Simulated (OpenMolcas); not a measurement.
**Run report: V⁴⁺, multiconfigurational calculation**

- system: V⁴⁺, among 5 point charges of −1.5 e at 1.67 Å, trigonal bipyramid (D3h), axial distortion 1.12, whose field is part of the energies.
- method: state-averaged CASSCF, active space 1 electron in the shell 3d, basis ANO-RCC-VTZP, DKH2 scalar Hamiltonian, spin-orbit coupling by RASSI with atomic mean-field integrals (OpenMolcas)

**Input file**
```
&GATEWAY
Coord
1

V 0.0 0.0 0.0
Basis=ANO-RCC-VTZP
Group=NoSym
NoMove
AngMom=0.0 0.0 0.0
AMFI
XField
5 Angstrom 0
1.670000 0.000000 0.000000 -1.500000
-0.835000 1.446262 0.000000 -1.500000
-0.835000 -1.446262 0.000000 -1.500000
0.000000 0.000000 1.870400 -1.500000
0.000000 0.000000 -1.870400 -1.500000
&SEWARD
&RASSCF
FileOrb=start.orb
Symmetry=1
Spin=2
nActEl=1 0 0
Inactive=9
Ras2=5
CIRoot=5 5 1
SDav=5
CIMx=300
Iter=120 100
PrWF=0.3
OrbListing=Nothing
MaxOrb=0
>>> COPY $Project.JobIph JOB001
&RASSI
NrOfJobIphs=1 5
1 2 3 4 5
IphNames
JOB001
EJob
SpinOrbit
DIPRint=1.0
SOCoupling=1000.0
Subsets=2
Property=9
'ANGMOM' 1 'ANGMOM' 2 'ANGMOM' 3 'MLTPL  1' 1 'MLTPL  1' 2 'MLTPL  1' 3
'AMFI' 1 'AMFI' 2 'AMFI' 3
SOProperty=3
'ANGMOM' 1 'ANGMOM' 2 'ANGMOM' 3
```

The file start.orb holds starting orbitals from an earlier step. A driver script formed the levels outside the program, from RASSI's spin-orbit matrix and the active-space energies, averaged over the components of each term or state.

Run as:
```bash
OMP_NUM_THREADS=1 MOLCAS_MEM=1689 MOLCAS_PROJECT=a pymolcas a.inp > a.log  # once for each step of the input, in one work folder
```

**Log (extracts)**
```
--- SEWARD ---
Basis set label: V.ANO-RCC...6S5P3D2F1G.

      Electronic valence basis set:
      ------------------
      Associated Effective Charge  23.000000 au
      Associated Actual Charge     23.000000 au
      Nuclear Model: Point charge

      Shell  nPrim  nBasis  Cartesian Spherical Contaminant
         s      21       6        X
         p      15       5        X
         d      10       3                 X
         f       6       2                 X
         g       4       1                 X
                  Relativistic Douglas-Kroll-Hess integrals:
                    - DKH order of Hamiltonian: 2
                    - DKH order of Properties : 0
                  Atomic mean-field integrals
--- RASSCF ---
Wave function specifications:
      -----------------------------

      Number of closed shell electrons          18
      Number of electrons in active shells       1
      Max number of holes in RAS1 space          0
      Max nr of electrons in RAS3 space          0
      Number of inactive orbitals                9
      Number of active orbitals                  5
      Number of secondary orbitals              45
      Spin quantum number                      0.5
      State symmetry                             1
Orbital specifications:
      -----------------------

      Symmetry species                           1
                                                 a
      Frozen orbitals                            0
      Inactive orbitals                          9
      Active orbitals                            5
      RAS1 orbitals                              0
      RAS2 orbitals                              5
      RAS3 orbitals                              0
      Secondary orbitals                        45
      Deleted orbitals                           0
      Number of basis functions                 59
      Number of CSFs                             5
      Number of root(s) required                 5
      Iter CI   SX   CI       RASSCF       Energy    max ROT     max BLB   max BLB  Level Ln srch  Step   QN
          iter iter root      energy       change     param      element    value   shift minimum  type update
 Nr of preliminary CI iterations:   1
        1   1   12    0  -953.52145563    0.00E+00   2.87E-01*   8  22 1 -5.31E-01*  0.28   0.00    SX    NO
        2   1   12    0  -953.79371471   -2.72E-01* -2.56E-02    8  25 1 -8.49E-02*  0.44   0.00    SX    NO
        3   1   10    0  -953.79885063   -5.14E-03* -4.42E-03    8  19 1  7.96E-03*  0.43   0.00    SX    NO
        4   1    9    0  -953.79899167   -1.41E-04* -4.61E-04    6  17 1 -2.41E-03*  0.43   0.00    SX    NO
        5   1    8    0  -953.79899869   -7.02E-06* -2.59E-04    8  10 1 -8.93E-04*  0.43   1.34    QN   YES
        6   1    6    0  -953.79899945   -7.63E-07*  7.32E-05    8  10 1 -1.94E-04*  0.43   1.08    QN   YES
        7   1    6    0  -953.79899948   -3.49E-08*  4.10E-05    7  14 1  4.67E-05   0.43   1.37    QN   YES
        8   1    4    0  -953.79899949   -4.11E-09   2.26E-05    6  17 1  4.07E-06   0.43   0.98    QN   YES
      Convergence after  8 iterations
        9   1    4    0  -953.79899949   -4.59E-11   2.26E-05    9  26 1 -7.55E-07   0.43   0.98    QN   YES
      Natural orbitals and occupation numbers for root  1
      sym 1:  -0.000000  -0.000000  -0.000000   1.000000   0.000000
      Natural orbitals and occupation numbers for root  2
      sym 1:  -0.000000   1.000000  -0.000000  -0.000000   0.000000
      Natural orbitals and occupation numbers for root  3
      sym 1:  -0.000000  -0.000000  -0.000000   0.000000   1.000000
::    RASSCF root number  1 Total energy:   -953.80749403
::    RASSCF root number  2 Total energy:   -953.80749403
::    RASSCF root number  3 Total energy:   -953.79619540
::    RASSCF root number  4 Total energy:   -953.79619538
::    RASSCF root number  5 Total energy:   -953.78761860
--- RASSI ---
SPIN-FREE ENERGIES:
  (Shifted by EMIN (a.u.) =       -953.8074940306)

 SF State       Relative EMIN(au)   Rel lowest level(eV)    D:o, cm**(-1)      L_eff

     1             0.0000000000        0.0000000000              0.0000         2.0
     2             0.0000000017        0.0000000474              0.0004         2.0
     3             0.0112986356        0.3074515366           2479.7639         2.0
     4             0.0112986468        0.3074518429           2479.7663         2.0
     5             0.0198754340        0.5408381121           4362.1536         2.0
     Dipole printing threshold changed to   1.00000000E+00

++ Dipole transition strengths (spin-free states):
   -----------------------------------------------
     for osc. strength at least  1.00000000E+00

  ( Max oscillator strength is only    2.4579324284654383E-007 )
--
Eigenvalues of complex Hamiltonian:
   -----------------------------------
  (Shifted by EMIN (a.u.) =       -953.8074940306)

 SO State       Relative EMIN(au)   Rel lowest level(eV)    D:o, cm**(-1)     J-value

     1            -0.0006354742        0.0000000000              0.0000         1.8
     2            -0.0006354742        0.0000000000              0.0000         1.8
     3             0.0004221100        0.0287783325            232.1129         1.8
     4             0.0004221100        0.0287783325            232.1129         1.8
     5             0.0103247861        0.2982438751           2405.4991         1.3
     6             0.0103247861        0.2982438751           2405.4991         1.3
     7             0.0123959080        0.3546019736           2860.0578         1.2
     8             0.0123959080        0.3546019736           2860.0578         1.2
     9             0.0199653883        0.5605780269           4521.3667         2.2
    10             0.0199653883        0.5605780269           4521.3667         2.2
Weights of the five most important spin-orbit-free states for each spin-orbit state.

 SO State  Total energy (au)           Spin-free states, spin, and weights
 -------------------------------------------------------------------------------------------------------
    1        -0.000635       1 0.5  0.4978    2 0.5  0.4978    5 0.5  0.0044    3 0.5  0.0000    4 0.5  0.0000
    2        -0.000635       1 0.5  0.4978    2 0.5  0.4978    5 0.5  0.0044    3 0.5  0.0000    4 0.5  0.0000
    3         0.000422       2 0.5  0.4938    1 0.5  0.4938    3 0.5  0.0062    4 0.5  0.0062    5 0.5  0.0000
    4         0.000422       2 0.5  0.4938    1 0.5  0.4938    3 0.5  0.0062    4 0.5  0.0062    5 0.5  0.0000
    5         0.010325       3 0.5  0.4938    4 0.5  0.4938    1 0.5  0.0062    2 0.5  0.0062    5 0.5  0.0000
    6         0.010325       3 0.5  0.4938    4 0.5  0.4938    1 0.5  0.0062    2 0.5  0.0062    5 0.5  0.0000
    7         0.012396       4 0.5  0.5000    3 0.5  0.5000    2 0.5  0.0000    1 0.5  0.0000    5 0.5  0.0000
    8         0.012396       4 0.5  0.5000    3 0.5  0.5000    2 0.5  0.0000    1 0.5  0.0000    5 0.5  0.0000
    9         0.019965       5 0.5  0.9956    2 0.5  0.0022    1 0.5  0.0022    4 0.5  0.0000    3 0.5  0.0000
   10         0.019965       5 0.5  0.9956    2 0.5  0.0022    1 0.5  0.0022    4 0.5  0.0000    3 0.5  0.0000
 -------------------------------------------------------------------------------------------------------
```

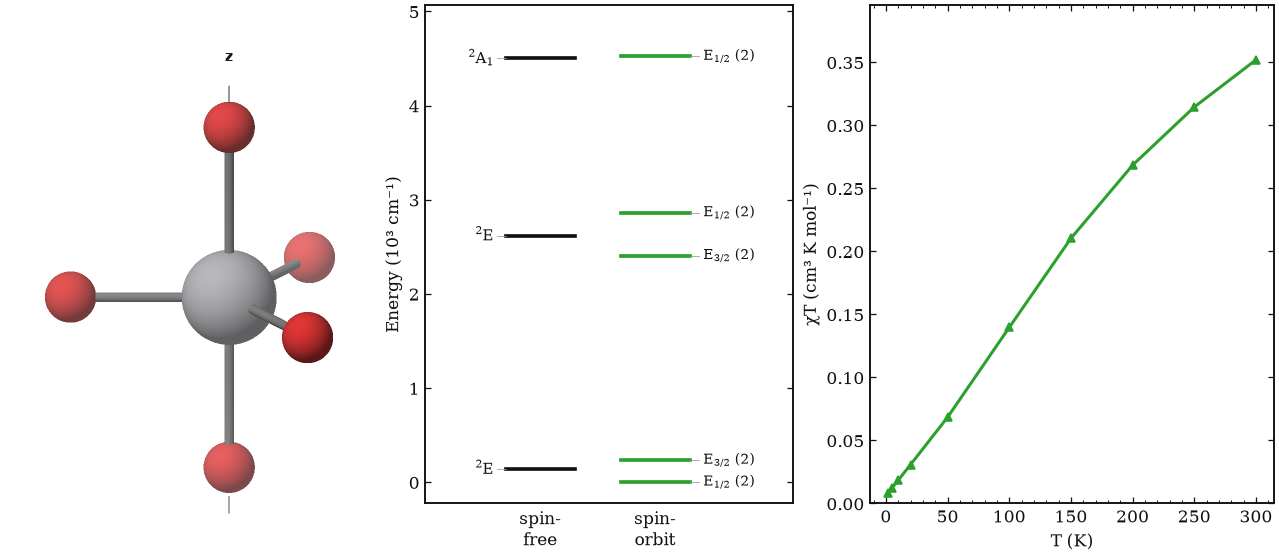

**Figure 1.** V⁴⁺ (3d) among 5 point charges of −1.5 e at 1.67 Å, arranged as: trigonal bipyramid (D3h), axial distortion 1.12, with its levels and susceptibility. Labels give the representation in O, Td, D4 or D3 as the site allows (double group for half-integer spin) where it could be assigned and, in brackets, the degeneracy; spin-free states, where drawn, share the zero of the spin-orbit levels. Powder susceptibility by Van Vleck's formula. The ground level is E₁/₂, a Kramers doublet, 100 % from states of spin multiplicity 2. Its principal g values are 0.01, 0.31 and 0.31, easy-plane. The next level lies at 232 cm⁻¹ (E₃/₂). The lowest spin-free state is ²E, from the free-ion D term; of the same spin there follow at 2,480 cm⁻¹ (²E) and 4,360 cm⁻¹ (²A₁) above it. χT is 0.00864 cm³ K mol⁻¹ at 2 K and 0.352 at 300 K, an effective moment of 1.68 μB.

**Key numbers**

- outcome: converged
- energy of the lowest spin-free term: −953.80749 hartree
- energy of the lowest spin-orbit level: −953.80813 hartree
- largest spread among components of a term: 0.0 cm⁻¹
- hardware: 1 thread of Intel Xeon (Sapphire Rapids), 64 GiB of memory available, shared host
- wall time: 1.9 s

**Notes**

To bear in mind: point charges lack covalency, field too small at true ligand charges.
